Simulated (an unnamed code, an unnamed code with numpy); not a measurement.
## RbBr: pressure against V/V0, fitted and tested on a withheld row

The database entry behind the starting cell differs from later determinations by our own check (about 0.5 % short), so it need not match the best structure at ambient conditions.

System: RbBr, 1 Rb and 1 Br in the cell, space group Fm-3m. Cell as run: a = 4.847, b = 4.847, c = 4.847 Å, angles 60.0, 60.0, 60.0°, 2 atoms. From the study “RbBr: band edges against volume”.

Method: DFT LDA, scalar-relativistic, plane waves, PAW (unnamed code). Settings shared by all rows: cutoff 420 eV, 6×6×6 k-mesh, Gaussian occupations. A parabola through the 4 points from -1.6 to 0.4 GPa with the conduction minimum at Γ gives a gap of 4.16 eV and a slope of 145 meV/GPa at zero pressure. Semilocal functionals usually give gaps that are too small, and light masses that are too light along with them. Spin–orbit coupling is left out, which can shift and split bands of the heavier elements.

The table, with one value held back:

| V/V0 | pressure (GPa) |
| --- | --- |
| 0.85 | 1.80 |
| 0.9 | 0.44 |
| 0.94 | -0.36 |
| 0.97 | -0.84 |
| 1.03 | ? |
| 1.06 | -1.80 |

Q: Choose a law, fit it, and give the withheld pressure (V/V0 = 1.03).

**Law.** The bulk modulus is B = −dP/d ln V, and it changes with volume, so the pressure is fitted as a parabola in u = ln(V/0.97). In symbols, P = c0 + c1 u + c2 u², with pressure in GPa.

**Fit.** Least squares on 5 rows gives c0 = -0.8559, c1 = -14.3883 and c2 = 42.8187.

| V/V0 | u | computed | fit | computed − fit |
| --- | --- | --- | --- | --- |
| 0.85 | -0.13206 | 1.80 | 1.791 | 0.009 |
| 0.9 | -0.074901 | 0.44 | 0.462 | -0.022 |
| 0.94 | -0.031416 | -0.36 | -0.362 | 0.002 |
| 0.97 | 0 | -0.84 | -0.856 | 0.016 |
| 1.06 | 0.088728 | -1.80 | -1.795 | -0.005 |

At V = 0.97, where u = 0, the slope gives B = −dP/d ln V = 14.4 GPa. The fit crosses zero pressure at u = -0.0516, V = 0.9212.

**Prediction.** At V/V0 = 1.03, u = 0.060018, so the law predicts -1.565 GPa. The computed value is -1.55 GPa, 0.015 above the prediction (1.0 % of it). The row lies between fitted rows, so this is an interpolation. The miss is about equal to the rms residual of the fit, 0.013.

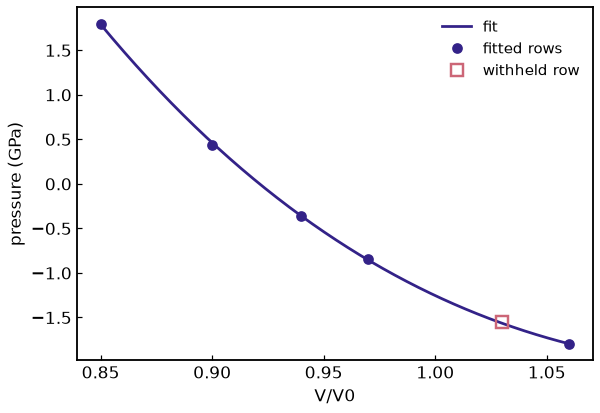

The rows, the fitted law and the withheld row.

Wall times in the study that this comes from, which may hold more runs than are used here (unnamed code, LDA, RbBr, 2 atoms, cutoff 420 eV), all on 4 threads of Intel Xeon Platinum 8488C (Sapphire Rapids), shared host:

| run | k-mesh | dense mesh | runs | wall time |
| --- | --- | --- | --- | --- |
| SCF | 4×4×4 | – | 1 | 2.3 s |
| SCF | 6×6×6 | – | 7 | 0.35 to 0.55 s each |
| SCF, dense-mesh levels and bands, from a saved state | 6×6×6 | 12×12×12 | 6 | 0.94 to 1.1 s each |
| SCF and states at listed k-points, from a saved state | 6×6×6 | – | 6 | 1.3 to 1.6 s each |

[Hosts, paths, dates, database ids (printed as entryN), source tags and the programs' standing remarks are cut or masked in the printed files.]
